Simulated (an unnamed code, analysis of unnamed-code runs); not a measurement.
# V_O (site 2) (0) in a 64-atom cell of Li3VO4 (Pmn2_1), part 2 of 2

One charge state (0) of a vacancy in Li3VO4 (Pmn2_1), run in a cell of 64 host atoms with 1 O taken out.

unnamed code; plane-wave PAW DFT, r2SCAN; relaxation and single points of a defect supercell.

So far: The structure; Relaxation, r2SCAN.

**3. Levels and charges at this geometry**

Level of this step: plane-wave PAW DFT, r2SCAN; single point of a neutral defect supercell on the structure relaxed with r2SCAN (unnamed code).

This run also reports how far each state near the gap is spread.

q0.point/input.yaml

```yaml
crystal:
  checkpoint: "../q0.relax_smeared.run"
  host: checkpoint
basis:
  ecutwfc: 500
  xc_grid: 2
hamiltonian:
  xc: r2scan
kpoints:
  mp_grid: { grid: [1, 1, 1] }
scf:
  occupations: { method: fermi_dirac, width: 0.01 }
  max_iter: 80
output:
  forces: true
  eigenvalues: true
  charged_corrections:
    epsilon: [3.25, 3.13, 3.33]
    static_epsilon: [6.65, 6.29, 7.7]
    defect_position: [0.370267, 0.554611, 0.315656]
  eigenstates: { localisation: true }
  populations: true
  band_densities: [{ bands: [v1, v1] }, { bands: [c1, c1] }]
  write_density: true
  write_potential: true
  volumetric_format: npy
checkpoint:
  read: "../q0.relax_smeared.run"
  write: "../q0.point.run"
  compress: false
  write_wavefunctions: false
  write_every: 100000
```

Started as:

```sh
> dft run input.yaml --threads 4 --pin off --max-ram 7536MiB --backend cpu --events-out ev --progress --plain --runs-dir out
```

Numbers of over 12 decimals in the logs are rounded to 6 here.

Log:

```text
[...]
crystal.checkpoint: the structure is that of <dir>, a `relax` run, at its step 7: its result, under r2scan at a charge of 0 e; 63 atoms read, 0 with a starting moment; crystal.structure_sha256 for this input is
[...]
Crystal: 63 atoms, lattice volume = 669.959 Å³
Basis set: ecut = 500 eV, 16981 PW (Γ), exchange–correlation on 144×144×144 points (8 copies of the dense FFT grid, shifted against one another)
Bands: 244, of which v1, the nominal top of the filled ones, is band 181 counted from 1 (180 counted from 0)
Symmetry: 1 space group operations
[...]
k-points: 1
[...]
SCF iter   1: F=—  HF=-45962.877042 eV  |F-HF|=—  |Δ(HF+E_count)|=         —  Δρ=2.13e-6  dr2=3.67e-8  dr2_τ=2.88e-9  ethr=3.20e-11  ⟨swp⟩=4.0  Hψ=609  notcnv=0
[...]
SCF iter   2: F=-45962.877042 eV  HF=-45962.877042 eV  |F-HF|=3.40e-8  |Δ(HF+E_count)|=   1.11e-9  Δρ=2.19e-6  dr2=3.80e-8  dr2_τ=3.03e-9  ethr=1.01e-11  ⟨swp⟩=6.0  Hψ=1088  notcnv=0
SCF 1 converged in 2 iterations: F = -45962.877042 eV  dr2 = 3.80e-8
[...]
SCF converged after 2 iterations
Free energy (F): -45962.877042 eV
[...]
Internal energy: -45962.877042 eV  (E = F + TS)
E sigma→0 (E₀):  -45962.877042 eV
Fermi energy:    6.418465 eV
[...]
--- Forces (eV/Å), atoms counted from 1 ---
  atom   1  Li     0.00085248     0.00024980    -0.00137933
  atom   2  Li    -0.00010423    -0.00037019    -0.00152829
  [... 2 atoms left out ...]
  atom   5  Li     0.00187662     0.00112872     0.00022683
  [... 4 atoms left out ...]
  atom  10  Li    -0.00121106     0.00142009     0.00052843
  [... 6 atoms left out ...]
  atom  17  Li     0.00031386    -0.00090478    -0.00357444
  [... 2 atoms left out ...]
  atom  20  Li    -0.00106049    -0.00200160     0.00061206
  [... 9 atoms left out ...]
  atom  30  V      0.00054987    -0.00328627     0.00094438
  [... 7 atoms left out ...]
  atom  38  O     -0.00190546     0.00040118    -0.00015505
  [... 5 atoms left out ...]
  atom  44  O     -0.00201134    -0.00066975    -0.00158791
  atom  45  O     -0.00079644     0.00230213     0.00133137
  [... 4 atoms left out ...]
  atom  50  O      0.00112762     0.00203582     0.00184902
  [... 11 atoms left out ...]
  atom  62  O     -0.00021099     0.00408922    -0.00260297
  [... 1 atom left out ...]
  max |Σ_I F_I| component: 3.80e-4 eV/Å
--- Band table (eV) ---
[...]
--- Löwdin populations: 63 sites ---
  site symbol       q [e]
     0     Li      2.2489
     1     Li      2.2515
  [... 2 atoms left out ...]
     4     Li      2.2922
  [... 4 atoms left out ...]
     9     Li      2.2922
  [... 6 atoms left out ...]
    16     Li      2.2607
  [... 2 atoms left out ...]
    19     Li      2.2801
  [... 9 atoms left out ...]
    29      V     12.0322
  [... 7 atoms left out ...]
    37      O      6.8617
  [... 5 atoms left out ...]
    43      O      6.8743
    44      O      6.8942
  [... 4 atoms left out ...]
    49      O      6.8942
  [... 11 atoms left out ...]
    61      O      6.8835
  [... 1 atom left out ...]
  spilling = 0.005947 (of n_electrons = 362.000000)
--- Band densities, each state counted as filled ---
  window                                       electrons  max residual (eV)  cut levels
  bands: [v1, v1]                               2.000000            8.1e-10           0
  bands: [c1, c1]                               2.000000             1.1e-4           0
```

Elapsed: 4.2 s, on 4 threads of Intel Xeon Platinum 8488C (Sapphire Rapids), shared host; peak memory 1.1 GiB.

States next to the filling edge at the first k-point, on the run's own zero (eigenstates.tsv). The participation number counts the atoms that a state is spread over, of 63; bands count from 0.

```
spin  band  energy (eV)  occupation  participation  largest share on  share
both   175        2.465        2.00           22.1               O43   0.08
both   176        2.505        2.00           16.1               O63   0.12
both   177        2.545        2.00           18.9               O51   0.09
both   178        2.553        2.00           29.0               O55   0.07
both   179        2.611        2.00           13.3               O45   0.15
both   180        5.733        2.00            2.6               V30   0.61
both   181        7.109        0.00           10.3               V27   0.18
both   182        7.113        0.00            8.1               V32   0.28
both   183        7.151        0.00            8.0               V27   0.22
both   184        7.161        0.00            7.9               V31   0.27
both   185        7.165        0.00            7.5               V28   0.22
```

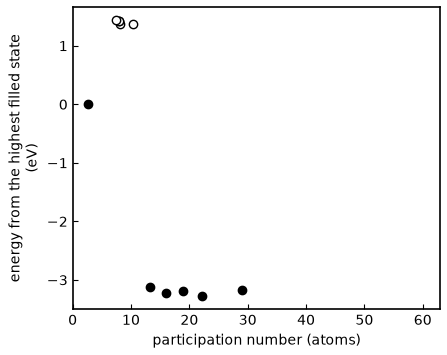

States next to the filling edge at the first k-point: energy against spread. Filled marks are occupied, open marks empty.

Under r2SCAN at the zone centre alone, the highest filled state is spread over 3 of 63 atoms, and the lowest empty one, 1.38 eV above it, is spread over 10 of 63 atoms.

Löwdin populations of the atoms near the centre, and their excess over far atoms of the same element, which can also hold differences between inequivalent host sites (the log counts sites from 0):

```
atom  distance from the centre (Å)  electrons  excess
 V30                          1.92     12.032   0.453
Li10                          2.06      2.292   0.043
 Li5                          2.08      2.292   0.043
Li20                          2.17      2.280   0.031
 O62                          2.79      6.883   0.032
 O50                          2.83      6.894   0.042
 O45                          2.84      6.894   0.042
Li17                          2.97      2.261   0.012
```

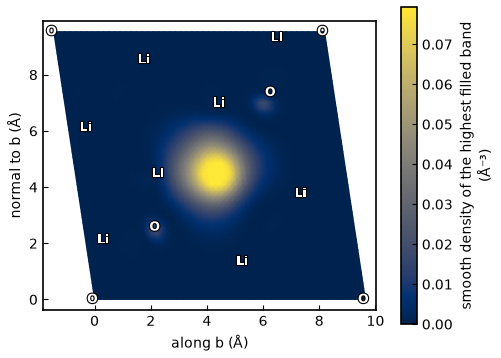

Smooth density of the highest filled band in the bc plane at fractional x = 0.370, through the centre, with atoms of Li and O within 0.45 Å of it.

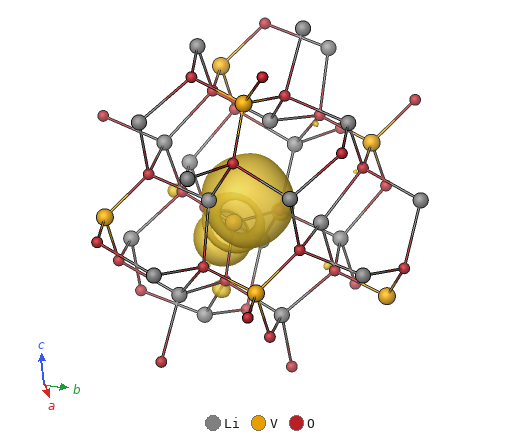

Surface of smooth density of the highest filled band = 0.029 Å⁻³, which holds about 70 % of the integral of its size. Atoms within 5.5 Å of the centre are drawn.

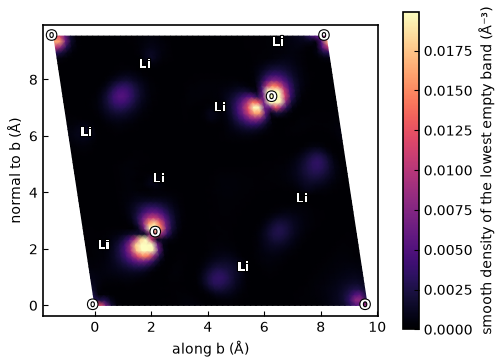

Smooth density of the lowest empty band in the bc plane at fractional x = 0.370, through the centre, with atoms of Li and O within 0.45 Å of it.

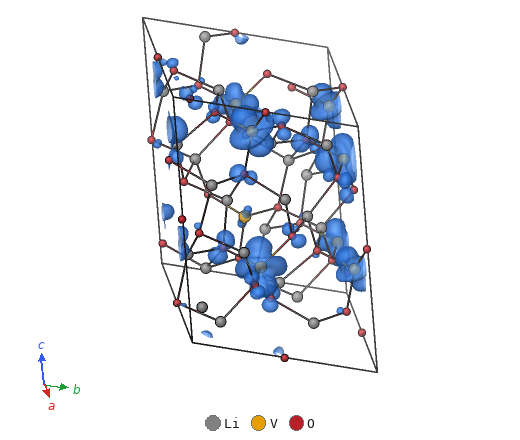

Surface of smooth density of the lowest empty band = 0.018 Å⁻³, which holds about 70 % of the integral of its size. Bonds to atoms that aren't drawn are left out.

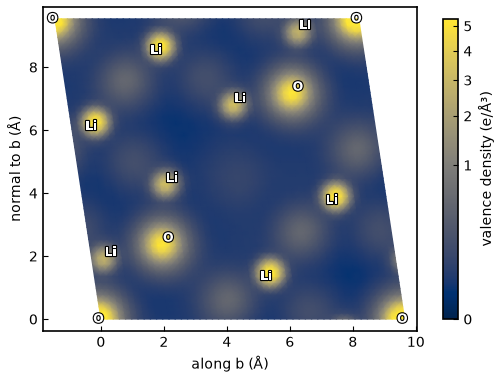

Valence density in the bc plane at fractional x = 0.370, through the centre, with atoms of Li and O within 0.45 Å of it. It is the smooth field of the valence electrons, not physical close to the nuclei. The colour scale is stretched toward low values.

From the caveats of place-levels on the r2SCAN run of this state at the zone centre alone, each cut to its opening words:

- charge 0: its only k-point is the zone centre, where a defect's energies can be off by tenths of an eV or more

**4. What came out**

```
charge                                                                 : 0
total moment                                                           : none, the run has no spin polarisation
energy gained in the first finished relaxation of this state as set up : 3.27 eV, from the randomly displaced start
largest displacement from the ideal sites                              : 0.21 Å
atoms nearest to the centre                                            : V 1.92, Li 2.06, Li 2.08, Li 2.17, O 2.79, O 2.83, O 2.84 Å
highest filled state at the first k-point                              : spread over 3 of 63 atoms
lowest empty state at the first k-point                                : 1.38 eV above it, spread over 10 of 63 atoms
```

**Reading.** At charge 0 the cell relaxes by 3.27 eV from its start (a figure that depends in part on that start) in its first finished relaxation; after the last one (r2SCAN) atoms stand up to 0.21 Å from the ideal sites; at the first k-point the highest filled state is spread over 3 of 63 atoms and the lowest empty one lies 1.38 eV above it. place-levels (r2SCAN) holds charge 0 at 0 μB, and puts (+1/0) at 3.07 eV above the valence top, with a gap of 4.45 eV. The energy fell by 3.272 eV from the randomly displaced start; against the sites as typed, V30 ends farthest off, by 0.21 Å, once the mean shift is taken out. Limits: sampling at the zone centre alone can move energies of charged and open-shell states by tenths of an eV or more in cells of this size; r2SCAN makes the gap too small and tends to spread out bound carriers.

[Logs are printed without paths, hosts, clocks, repeated set-up lines and the standing remarks that a program may print on its own settings, such as how far it seeks lower states.]

[Hosts, paths, dates, database ids (printed as entryN), source tags and the programs' standing remarks are cut or masked in the printed files.]

[A defect's name tells the site on which it was built; relaxed atoms can leave that site.]

[For some hosts the program warned that the k-mesh of the response run may be too coarse for force constants and the static dielectric constant; such warnings are not shown here.]
